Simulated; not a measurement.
# Relaxation around Al on the Zn site in ZnS

Al on the Zn site in ZnS, a crystal with space group F4̄3m: charge state +1, in a supercell of 54 atoms. The atoms were relaxed with r²SCAN.

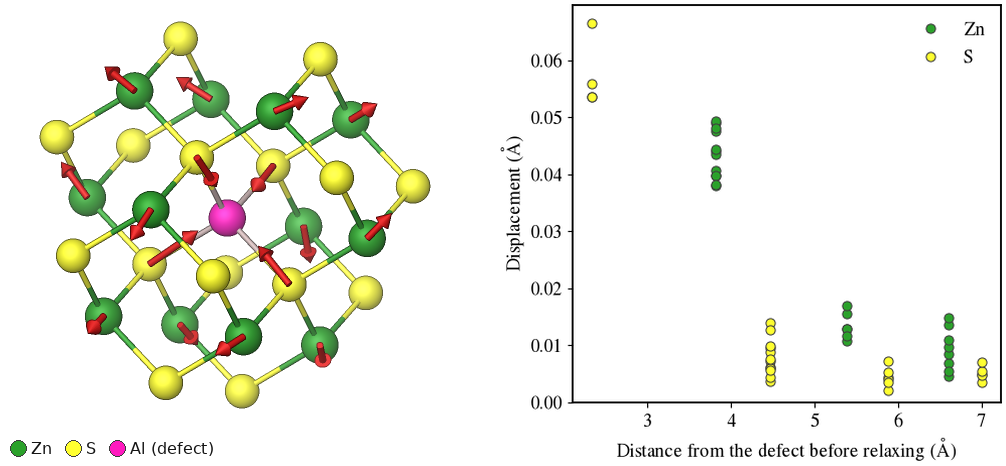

Left: the surroundings of the defect before relaxing, with arrows 23 times as long as the displacements. Right: how far each other atom moves.

The nearest neighbours of the Al atom are four S. Their distance from it shrinks from 2.33 to 2.28 Å on average. The largest displacement of another atom is 0.07 Å; beyond 5.7 Å, half the shortest distance between a defect and its periodic image, no atom moves by more than 0.02 Å.

Measured cost: 63 s on 8 threads of Arm Neoverse V2, shared host (relaxation of atoms, r2SCAN, AlZn26S27, 54 atoms, charge +1, k-mesh 1×1×1, cutoff 500 eV).
